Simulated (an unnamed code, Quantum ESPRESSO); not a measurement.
## AlN (P6_3mc): third-order response

Which lines does AlN (P6_3mc) show in Raman and infrared spectra?

Program: Quantum ESPRESSO 8.0 development, patched. Level of theory: DFT LDA, scalar-relativistic, plane waves, PseudoDojo norm-conserving pseudopotentials. Results are calculated unless marked as measured.

**Measured values to reproduce.**

“Electronic structure and chemical bonding anisotropy investigation of wurtzite AlN” (2011, arxiv:1112.6088) quotes from earlier work for AlN, wurtzite (literature value): lattice constant a (a lattice parameter, reported experimental value) 3.111 Å [Literature experimental value cited in the paper's theory part].

For AlN, wurtzite (m-face PVT-grown bulk crystal, 300 K), “Structural, Surface and Optical Studies of m- and c-Face AlN Crystals Grown by Physical Vapor Transport Method” (2023, pmc:10004678) gives, by micro-Raman, 532 nm excitation: Raman mode (E2(low)) about 247.6 cm⁻¹; Raman mode (A1(TO)) about 610.4 cm⁻¹ [m-face sample; 325 nm excitation gives 609.2 cm-1]; Raman mode (E2(high)) about 656.1 cm⁻¹ [stress-sensitive mode; residual stress in the crystal is evaluated from it]; Raman mode (E1(TO)) about 669.1 cm⁻¹.

Most raw output is cut from this account.

The database entry behind the starting cell differs from later determinations by our own check (inner coordinate u about 0.002 short), so it need not match the best structure at ambient conditions.

**1. Starting point**

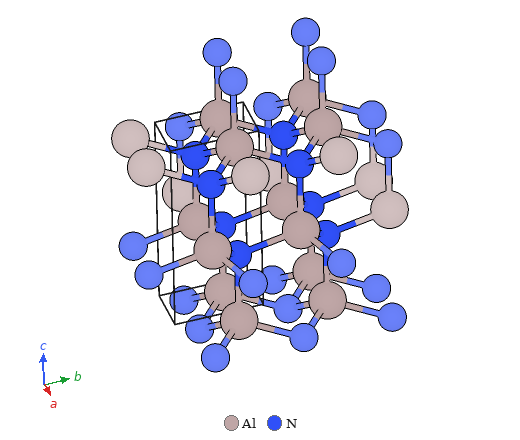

The cell as given, slightly off an axis (aluminium light grey, nitrogen blue). 2×2×1 cells are drawn. Some periodic images of atoms are drawn too.

**2. A first look**

A cheap run with smearing and empty bands tells whether the crystal has a gap, which decides between fixed occupations and smearing later on.

probe.in reads:

```
&control
   calculation = 'scf'
   prefix = 'x'
   outdir = './tmp'
   pseudo_dir = './pseudo'
   tprnfor = .true.
   tstress = .true.
   verbosity = 'high'
/
&system
   ibrav = 4
   celldm(1) = 5.88271743
   celldm(3) = 1.60006425
   nat = 4
   ntyp = 2
   ecutwfc = 84.0
   occupations = 'smearing'
   smearing = 'gaussian'
   degauss = 0.01
/
&electrons
   conv_thr = 1.0d-07
   mixing_beta = 0.7
   electron_maxstep = 100
/
ATOMIC_SPECIES
 Al     26.9815  Al.upf
 N      14.0070  N.upf
ATOMIC_POSITIONS crystal
 Al     0.333333330   0.666666670   0.000000000
 Al     0.666666670   0.333333330   0.500000000
 N      0.333333330   0.666666670   0.380000000
 N      0.666666670   0.333333330   0.880000000
K_POINTS automatic
 6 6 4 0 0 0
```

The run is started by

```console
> OMP_NUM_THREADS=1 mpirun -n 8 pw.x -nk 8 -in probe.in > probe.out
```

Numbers from this step:

```yaml
volume_per_atom: 10.45 Å³
pressure: -5.879 GPa
gap_on_the_k_mesh: 4.256 eV
```

A gap of 4.3 eV opens on this mesh, so the crystal is taken as an insulator; the start stands at -5.9 GPa.

**3. Relaxation**

The harmonic expansion starts where the forces on the atoms vanish, and stress shifts the frequencies, so cell and atoms are relaxed with tight thresholds.

relax.in reads:

```
&control
   calculation = 'vc-relax'
   prefix = 'x'
   outdir = './tmp'
   pseudo_dir = './pseudo'
   tprnfor = .true.
   tstress = .true.
   forc_conv_thr = 2.0d-05
   etot_conv_thr = 1.0d-07
   nstep = 40
/
&system
   ibrav = 4
   celldm(1) = 5.88271743
   celldm(3) = 1.60006425
   nat = 4
   ntyp = 2
   ecutwfc = 84.0
   occupations = 'fixed'
   nbnd = 10
/
&electrons
   conv_thr = 1.0d-11
   mixing_beta = 0.7
   electron_maxstep = 100
/
&ions
/
&cell
   press_conv_thr = 0.2
/
ATOMIC_SPECIES
 Al     26.9815  Al.upf
 N      14.0070  N.upf
ATOMIC_POSITIONS crystal
 Al     0.333333330   0.666666670   0.000000000
 Al     0.666666670   0.333333330   0.500000000
 N      0.333333330   0.666666670   0.380000000
 N      0.666666670   0.333333330   0.880000000
K_POINTS automatic
 9 9 6 0 0 0
```

The run is started by

```console
> OMP_NUM_THREADS=1 mpirun -n 8 pw.x -nk 8 -in relax.in > relax.out
```

Step by step:

| step | energy less that of the first step (eV) | largest force (eV/Å) | pressure (GPa) | volume (Å³) |
| --- | --- | --- | --- | --- |
| 1 | 0.0000 | 0.1142 | -5.85 | 41.80 |
| 2 | -0.0237 | 0.0331 | 0.13 | 40.57 |
| 3 | -0.0238 | 0.0234 | 0.00 | 40.59 |
| 4 | -0.0239 | 0.0113 | -0.03 | 40.60 |
| 5 | -0.0239 | 0.0000 | -0.01 | 40.59 |
| 6 | -0.0239 | 0.0000 | 0.00 | 40.59 |
| 7 | -0.0238 | 0.0000 | -0.01 | 40.59 |

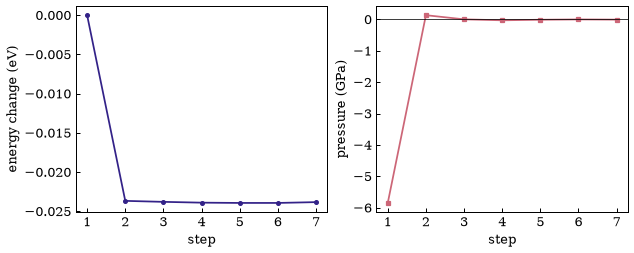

Energy and pressure along the relaxation.

| conventional cell, symmetrised | before | after | change |
| --- | --- | --- | --- |
| a (Å) | 3.113 | 3.082 | -1.0 % |
| b (Å) | 3.113 | 3.082 | -1.0 % |
| c (Å) | 4.981 | 4.933 | -1.0 % |
| volume (Å³/atom) | 10.45 | 10.15 | -2.9 % |

The relaxed structure:

```cif
data_structure
_symmetry_space_group_name_H-M 'P 1'
_symmetry_Int_Tables_number 1
_cell_length_a 3.0821
_cell_length_b 3.0821
_cell_length_c 4.9335
_cell_angle_alpha 90.000
_cell_angle_beta 90.000
_cell_angle_gamma 120.000
_cell_volume 40.59
loop_
_atom_site_label
_atom_site_type_symbol
_atom_site_fract_x
_atom_site_fract_y
_atom_site_fract_z
_atom_site_occupancy
Al1 Al 0.33333 0.66667 0.99902 1
Al2 Al 0.66667 0.33333 0.49902 1
N3 N 0.33333 0.66667 0.38098 1
N4 N 0.66667 0.33333 0.88098 1
```

The last row of the table of steps is pw.x's closing run on a basis chosen anew for the final cell, so its energy can jump.

This step gave:

* volume per atom: 10.15 Å³
* pressure: -0.008 GPa
* gap on the k-mesh: 4.492 eV

The volume changes by -2.9 % from the cell with which this run began.

**4. Self-consistent run for the response**

The response is built on this ground state, so it is converged far tighter than an energy would need. With a gap, occupations are fixed, which also allows the response to an electric field.

scf.in reads:

```
&control
   calculation = 'scf'
   prefix = 'x'
   outdir = './tmp'
   pseudo_dir = './pseudo'
   tprnfor = .true.
   tstress = .true.
/
&system
   ibrav = 4
   celldm(1) = 5.82439501
   celldm(3) = 1.60066386
   nat = 4
   ntyp = 2
   ecutwfc = 84.0
   occupations = 'fixed'
   nbnd = 10
/
&electrons
   conv_thr = 1.0d-12
   mixing_beta = 0.7
   electron_maxstep = 100
/
ATOMIC_SPECIES
 Al     26.9815  Al.upf
 N      14.0070  N.upf
ATOMIC_POSITIONS crystal
 Al     0.333333333   0.666666667  -0.000977205
 Al     0.666666667   0.333333333   0.499022795
 N      0.333333333   0.666666667   0.380977205
 N      0.666666667   0.333333333   0.880977205
K_POINTS automatic
 9 9 6 0 0 0
```

The run is started by

```console
> OMP_NUM_THREADS=1 mpirun -n 8 pw.x -nk 8 -in scf.in > scf.out
```

This step gave:

```
pressure : -0.008333 GPa
```

The cell stands at -0.0083 GPa, close enough for phonons.

**5. Linear response at Γ**

At q = 0 one unit cell holds all displacements; symmetry groups them into irreducible representations that are solved one by one. The response to a field gives ε∞ and the Born charges, which polar modes need. Third-order response adds the Raman tensors.

ph.in reads:

```
phonons
&inputph
   prefix = 'x'
   outdir = './tmp'
   fildyn = 'g.dyn'
   tr2_ph = 1.0d-18
   epsil = .true.
   lraman = .true.
   elop = .true.
/
0.000000000000 0.000000000000 0.000000000000
```

The run is started by

```console
> OMP_NUM_THREADS=1 mpirun -n 8 ph.x -nk 8 -in ph.in > ph.out
```

Read from the output:

```
miss of the charge sum rule                                       : 0.001080 e
largest acoustic frequency at the zone centre before the sum rule : -1.34 cm⁻¹
highest optical zone-centre mode (no LO-TO term)                  : 735.8 cm⁻¹
lowest optical zone-centre mode                                   : 241.6 cm⁻¹
mean high-frequency dielectric constant                           : 4.422
largest Born charge in size (third of the trace)                  : 2.563 e
```

Born charge (rows field, columns displacement), before the sum rule (e), principal values of the symmetric part by kind of site:

| atom | atoms with these values | low | middle | high | mean |
| --- | --- | --- | --- | --- | --- |
| Al1 | 2 | 2.51 | 2.51 | 2.67 | 2.56 |
| N3 | 2 | -2.67 | -2.51 | -2.51 | -2.56 |

In full for N3:

```
-2.51  0.00  0.00
 0.00 -2.51  0.00
 0.00  0.00 -2.67
```

High-frequency dielectric tensor:

```
4.35 0.00 0.00
0.00 4.35 0.00
0.00 0.00 4.57
```

The acoustic modes at Γ come out as far as 1.3 cm⁻¹ from zero, where they should vanish, a small numerical error; the Born charges miss their sum rule by 0.0011 e, which is good.

**6. Modes with the sum rule**

A rigid shift of the crystal must cost nothing, but grids and finite bases break this; the acoustic sum rule is imposed before the matrix is diagonalised again. With Born charges the intensities follow, and the static dielectric tensor.

dynmat.in reads:

```
&input
   fildyn = 'g.dyn'
   asr = 'crystal'
   fileig = 'dynmat.eig'
   lperm = .true.
/
```

The run is started by

```console
> dynmat.x -in dynmat.in > dynmat.out
```

Numbers from this step:

```
mean static dielectric constant : 8.383
```

Unit eigenvectors of the mass-weighted matrix after the sum rule; no LO-TO term. The modes at Γ (shares of kinetic energy by element, %):

| mode | frequency (cm⁻¹) | symmetry | Al % | N % |
| --- | --- | --- | --- | --- |
| 1 | 0.0 | acoustic | 66 | 34 |
| 2 | 0.0 | acoustic | 66 | 34 |
| 3 | 0.0 | acoustic | 66 | 34 |
| 4 | 241.6 | E2 | 71 | 29 |
| 5 | 241.6 | E2 | 71 | 29 |
| 6 | 554.8 | B1 | 100 | 0 |
| 7 | 625.2 | A1 | 34 | 66 |
| 8 | 672.7 | E2 | 29 | 71 |
| 9 | 672.7 | E2 | 29 | 71 |
| 10 | 683.4 | E1 | 34 | 66 |
| 11 | 683.4 | E1 | 34 | 66 |
| 12 | 735.8 | B1 | 0 | 100 |

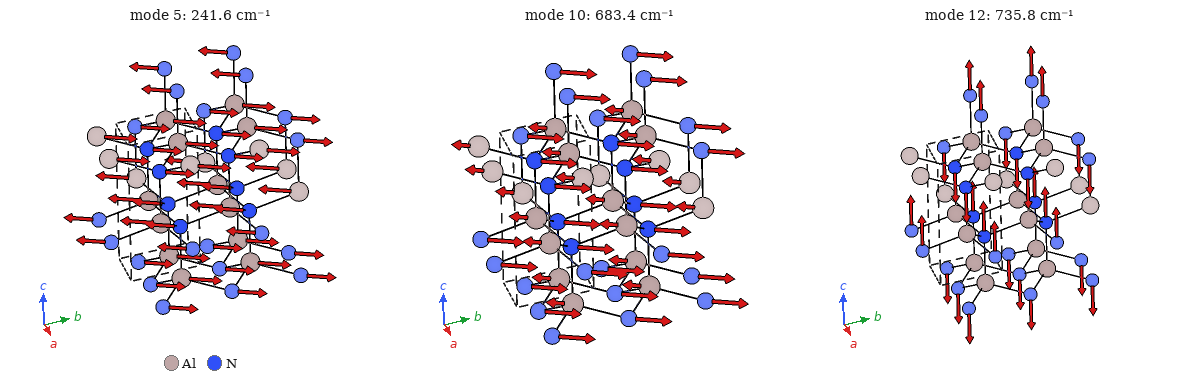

Displacement patterns of modes 5, 10 and 12 at Γ; arrows are exaggerated. 2×2×1 cells are drawn. Some periodic images of atoms are drawn too.

Degenerate modes summed, no LO-TO term. Infrared lines, with heights relative to the strongest:

| position (cm⁻¹) | lines merged | label | IR intensity, relative |
| --- | --- | --- | --- |
| 242 | 2 | E2 | 0.0 |
| 555 | 1 | B1 | 0.0 |
| 625 | 1 | A1 | 57 |
| 673 | 2 | E2 | 0.0 |
| 683 | 2 | E1 | 100 |
| 736 | 1 | B1 | 0.0 |

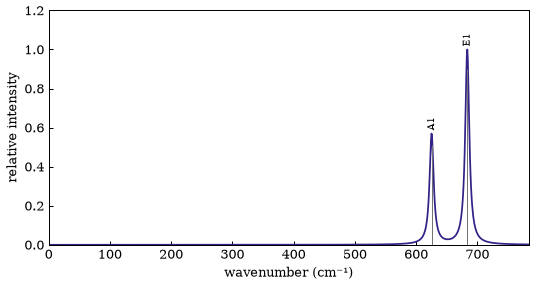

The infrared spectrum, broadened with Lorentzians of width 8 cm⁻¹; bars mark the lines.

Degenerate modes summed. Lines of the Raman spectrum (strongest = 100):

| position (cm⁻¹) | lines merged | label | Raman activity, relative |
| --- | --- | --- | --- |
| 242 | 2 | E2 | 0.6 |
| 555 | 1 | B1 | 0.0 |
| 625 | 1 | A1 | 100 |
| 673 | 2 | E2 | 92 |
| 683 | 2 | E1 | 48 |
| 736 | 1 | B1 | 0.0 |

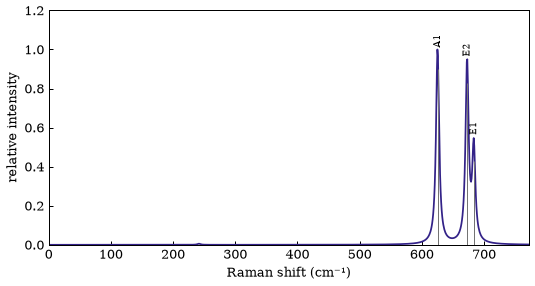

The Raman spectrum, broadened with Lorentzians of width 6 cm⁻¹; bars mark the lines.

Static dielectric tensor (ions relaxed, fixed cell):

```
7.89 0.00 0.00
0.00 7.89 0.00
0.00 0.00 9.36
```

The rule moves no optical mode by more than 0.1 cm⁻¹.

**7. Sum rules set otherwise (asr no)**

Without the rule the raw error of the acoustic modes shows.

dynmat.in reads:

```
&input
   fildyn = 'g.dyn'
   asr = 'no'
   fileig = 'dynmat.eig'
   lperm = .true.
/
```

The run is started by

```console
> dynmat.x -in dynmat.in > dynmat.out
```

Zone-centre frequencies as printed; negative means imaginary. Modes:

| mode | frequency (cm⁻¹) |
| --- | --- |
| 1 | -1.34 |
| 2 | -1.3 |
| 3 | -1.3 |
| 4 | 241.6 |
| 5 | 241.6 |
| 6 | 554.8 |
| 7 | 625.2 |
| 8 | 672.7 |
| 9 | 672.7 |
| 10 | 683.5 |
| 11 | 683.5 |
| 12 | 735.8 |

Against the first rule no mode moves by more than 1.4 cm⁻¹.

**8. Sum rules set otherwise: a sum rule for molecules or wires on a crystal**

This rule also removes rotations, which suits wires and not a crystal; it is tried to see the harm.

dynmat.in reads:

```
&input
   fildyn = 'g.dyn'
   asr = 'one-dim'
   fileig = 'dynmat.eig'
   lperm = .true.
/
```

The run is started by

```console
> dynmat.x -in dynmat.in > dynmat.out
```

The program raised no error, yet the settings are not those of a careful run.

The fault: a sum rule for molecules or wires on a crystal; 1 optical mode is projected out to zero frequency, as if it were a rotation.

For a crystal the rule has to be 'simple' or 'crystal'.

Zone-centre frequencies as printed; negative means imaginary. Modes:

| mode | frequency (cm⁻¹) |
| --- | --- |
| 1 | 0 |
| 2 | 0 |
| 3 | 0 |
| 4 | 0 |
| 5 | 243.3 |
| 6 | 458.8 |
| 7 | 554.8 |
| 8 | 625.2 |
| 9 | 675.1 |
| 10 | 683.5 |
| 11 | 686.1 |
| 12 | 735.8 |

**9. The LO-TO splitting (1 0 0)**

A longitudinal polar mode sets up a macroscopic field that stiffens it; the term hangs on the direction from which q goes to zero.

dynmat.in reads:

```
&input
   fildyn = 'g.dyn'
   asr = 'crystal'
   fileig = 'dynmat.eig'
   q(1) = 1.0
   q(2) = 0.0
   q(3) = 0.0
/
```

The run is started by

```console
> dynmat.x -in dynmat.in > dynmat.out
```

Numbers from this step:

| Property | Result |
| --- | --- |
| highest mode moved by the LO-TO term | 920.6 cm⁻¹ |

Zone-centre frequencies as printed; negative means imaginary. Modes:

| mode | frequency (cm⁻¹) |
| --- | --- |
| 1 | 0 |
| 2 | 0 |
| 3 | 0 |
| 4 | 241.6 |
| 5 | 241.6 |
| 6 | 554.8 |
| 7 | 625.2 |
| 8 | 672.7 |
| 9 | 672.7 |
| 10 | 683.5 |
| 11 | 735.8 |
| 12 | 920.6 |

The field moves one mode, from 684 to 921 cm⁻¹; the others stay.

**10. The LO-TO splitting (0 0 1)**

dynmat.in reads:

```
&input
   fildyn = 'g.dyn'
   asr = 'crystal'
   fileig = 'dynmat.eig'
   q(1) = 0.0
   q(2) = 0.0
   q(3) = 1.0
/
```

The run is started by

```console
> dynmat.x -in dynmat.in > dynmat.out
```

Read from the output:

* highest mode moved by the LO-TO term: 895.3 cm⁻¹

Zone-centre frequencies as printed; negative means imaginary. Modes:

| mode | frequency (cm⁻¹) |
| --- | --- |
| 1 | 0 |
| 2 | 0 |
| 3 | 0 |
| 4 | 241.6 |
| 5 | 241.6 |
| 6 | 554.8 |
| 7 | 672.7 |
| 8 | 672.7 |
| 9 | 683.5 |
| 10 | 683.5 |
| 11 | 735.8 |
| 12 | 895.3 |

The field moves one mode, from 625 to 895 cm⁻¹; the others stay.

**11. The LO-TO splitting (1 1 1)**

dynmat.in reads:

```
&input
   fildyn = 'g.dyn'
   asr = 'crystal'
   fileig = 'dynmat.eig'
   q(1) = 1.0
   q(2) = 1.0
   q(3) = 1.0
/
```

The run is started by

```console
> dynmat.x -in dynmat.in > dynmat.out
```

This step gave:

| Quantity | Value |
| --- | --- |
| highest mode moved by the LO-TO term | 913.0 cm⁻¹ |

Zone-centre frequencies as printed; negative means imaginary. Modes:

| mode | frequency (cm⁻¹) |
| --- | --- |
| 1 | 0 |
| 2 | 0 |
| 3 | 0 |
| 4 | 241.6 |
| 5 | 241.6 |
| 6 | 554.8 |
| 7 | 644.4 |
| 8 | 672.7 |
| 9 | 672.7 |
| 10 | 683.5 |
| 11 | 735.8 |
| 12 | 913 |

The field moves 2 modes; the highest of them now lies at 913 cm⁻¹, where the highest that moved away lay at 684.

**12. Cross-check with the unnamed code**

A second program on the same cell, potentials, cutoff and meshes tests the implementation of the phonon response, not its convergence. Its field response is summed in its own way. Its k mesh is centred on Γ.

This step: DFT LDA, scalar-relativistic, plane waves, PseudoDojo norm-conserving pseudopotentials (unnamed code).

input.yaml reads:

```yaml
crystal:
  lattice:
    - [3.0821371063, 0.0, 0.0]
    - [-1.5410685539, 2.6692090315, 0.0]
    - [0.0, 0.0, 4.9334654811]
  atoms:
    - { symbol: Al, position: [0.3333333333, 0.6666666667, -0.000977205] }
    - { symbol: Al, position: [0.6666666667, 0.3333333333, 0.499022795] }
    - { symbol: "N", position: [0.3333333333, 0.6666666667, 0.380977205] }
    - { symbol: "N", position: [0.6666666667, 0.3333333333, 0.880977205] }
kpoints:
  mp_grid: { grid: [9, 9, 6] }
hamiltonian:
  xc: lda
  pseudopotentials: { kind: nc, accuracy: standard }
scf:
  occupations: { method: fixed }
output:
  eigenvalues: true
basis:
  ecutwfc: 1142.878
phonons:
  method: dfpt
  dielectric: true
  rigid_motions: translations
  raman: true
```

The run is started by

```console
> dft run input.yaml --threads 8 --pin off --max-ram 16384MiB --backend cpu --events-out ev --progress --plain --runs-dir out
```

Run time: 2.9 min. Hardware: 8 threads; peak memory 2.4 GiB.

Read from the output:

| Property | Result |
| --- | --- |
| sum-rule residual before enforcement | 1.90e-4 eV/Å² |
| miss of the charge sum rule | 6.78e-4 e |
| estimated error of the dielectric tensor | 0.01141 |
| estimated error of the Born charges | 0.008761 e |
| mean high-frequency dielectric constant | 4.420 |
| largest Born charge in size (third of the trace) | 2.562 e |
| mean static dielectric constant | 8.380 |
| highest mode moved by the LO-TO term | 920.7 cm⁻¹ |

Transverse modes. Lines of the infrared spectrum (strongest = 100):

| position (cm⁻¹) | label | IR intensity ((D/Å)²/amu), degenerate modes summed, relative |
| --- | --- | --- |
| 242 | E2 | 0.0 |
| 555 | B1 | 0.0 |
| 625 | A1 | 57 |
| 673 | E2 | 0.0 |
| 683 | E1 | 100 |
| 736 | B1 | 0.0 |

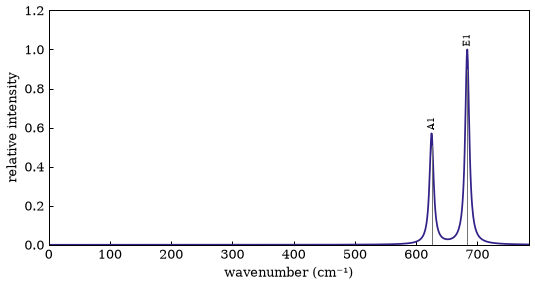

The infrared spectrum, broadened with Lorentzians of width 8 cm⁻¹; bars mark the lines.

Activity x (w_L - w)^4 (n + 1)/w, 532 nm, 300 K. Lines of the Raman spectrum (strongest = 100):

| position (cm⁻¹) | label | Stokes intensity, strongest 100 |
| --- | --- | --- |
| 242 | E2 | 2.2 |
| 555 | B1 | 0.0 |
| 625 | A1 | 100 |
| 673 | E2 | 84 |
| 683 | E1 | 42 |
| 736 | B1 | 0.0 |

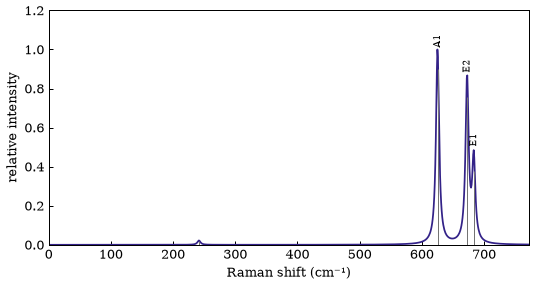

The Raman spectrum, broadened with Lorentzians of width 6 cm⁻¹; bars mark the lines.

**13. Side by side: QE PseudoDojo and the unnamed code, PseudoDojo**

Numbers from this step:

- root-mean-square difference: 0.01 cm⁻¹
- largest difference: 0.01 cm⁻¹

Frequencies side by side, by row:

| q (reciprocal lattice) | mode | QE PseudoDojo (cm⁻¹) | unnamed code, PseudoDojo (cm⁻¹) |
| --- | --- | --- | --- |
| 0 0 0 | 1 | 0 | 0 |
| 0 0 0 | 2 | 0 | 0 |
| 0 0 0 | 3 | 0 | 0 |
| 0 0 0 | 4 | 241.6 | 241.6 |
| 0 0 0 | 5 | 241.6 | 241.6 |
| 0 0 0 | 6 | 554.8 | 554.8 |
| 0 0 0 | 7 | 625.2 | 625.2 |
| 0 0 0 | 8 | 672.7 | 672.7 |
| 0 0 0 | 9 | 672.7 | 672.7 |
| 0 0 0 | 10 | 683.5 | 683.5 |
| 0 0 0 | 11 | 683.5 | 683.5 |
| 0 0 0 | 12 | 735.8 | 735.8 |

The two runs side by side. Further quantities:

| quantity | QE PseudoDojo | unnamed code, PseudoDojo |
| --- | --- | --- |
| mean ε∞ | 4.422 | 4.42 |
| largest Born charge in size (e; the first before, the second after the charge sum rule) | 2.563 | 2.562 |
| summed IR intensity ((D/Å)²/amu) | 98.67 | 98.64 |
| summed Raman activity (Å⁴/amu) | 50.67 | 51.04 |

At the zone centre the largest difference (acoustic modes at Γ apart) is 0.001 % of the highest mode.

**14. Outcome**

```json
{
 "space group after relaxation": "P6_3mc",
 "volume per atom": "10.1 Å³",
 "gap on the k-mesh": "4.49 eV",
 "highest optical zone-centre mode (no LO-TO term)": "735.8 cm⁻¹",
 "lowest optical zone-centre mode": "241.6 cm⁻¹",
 "highest mode moved by the LO-TO term": "920.6 cm⁻¹",
 "mean high-frequency dielectric constant": "4.42",
 "largest Born charge in size (third of the trace)": "2.56 e",
 "mean static dielectric constant": "8.38",
 "imaginary optical modes at the zone centre (no q mesh in this session)": "none",
 "largest difference from the unnamed code, PseudoDojo": "0.01 cm⁻¹"
}
```

What this shows: The largest Raman activity of AlN (P6_3mc) lies at 625 cm⁻¹ and the strongest infrared line at 683 cm⁻¹ (transverse modes). At the LDA level the optical modes of AlN (P6_3mc) at the zone centre (no LO-TO term) run from 242 to 736 cm⁻¹. Along the directions run, the highest mode that the macroscopic field moves lies at 921 cm⁻¹. Lattice motion raises the mean dielectric constant from 4.422 to 8.383. The Born charge of Al is 2.562 e against a formal charge of +3, somewhat under it. Of the 9 optical modes, 4 are Raman active alone, 2 are silent and 3 are both infrared and Raman active. QE PseudoDojo and the unnamed code, PseudoDojo agree to 0.01 cm⁻¹ (0.001 % of the highest mode compared) on all solved modes but the acoustic ones at Γ, without the LO-TO term. These are harmonic frequencies at zero temperature: anharmonic shifts and linewidths and thermal expansion are left out. The build is a development version in which the Raman tensors of release 7.5 are mended; dynmat.x leaves out the electro-optic term of LO lines.

Computed beside measured:

| quantity | measured | LDA PseudoDojo norm-conserving, Quantum ESPRESSO |
| --- | --- | --- |
| lattice constant a (Å) | 3.111 | 3.082 (-0.9 %) |
| Raman mode, E2(low) (cm⁻¹) | 247.6 | 242 (-2.4 %) |
| Raman mode, A1(TO) (cm⁻¹) | 610.4 | 625 (+2.4 %) |
| Raman mode, E2(high) (cm⁻¹) | 656.1 | 673 (+2.5 %) |
| Raman mode, E1(TO) (cm⁻¹) | 669.1 | 683 (+2.1 %) |

Measured values from arxiv:1112.6088 (2011) and pmc:10004678 (2023).

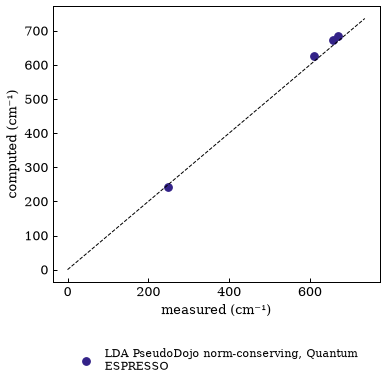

Computed against measured frequencies; the dashed line marks agreement.

**Verdict.** Measured modes were matched to the nearest mode of that symmetry; at LDA PseudoDojo norm-conserving, Quantum ESPRESSO, 4 of them have a partner, and the computed frequencies miss them by 2.4 % on average (mean signed +1.2 %), which is good agreement. The lattice constant a is off by -0.9 %: fair agreement. The grades are ours: good and fair within 0.7 and 1.5 % for the lattice constant a and 3 and 7 % for the Raman mode. For lattice constants and Raman mode the calculation has a static lattice, without zero-point motion or thermal expansion (measured at up to 300 K).

[Host names and launcher messages were left out of these logs when they were recorded.]

[Logs are printed without paths, hosts, clocks, repeated set-up lines and the standing remarks that a program may print on its own settings, such as how far it seeks lower states.]

[Hosts, paths, dates, database ids (printed as entryN), source tags and the programs' standing remarks are cut or masked in the printed files.]
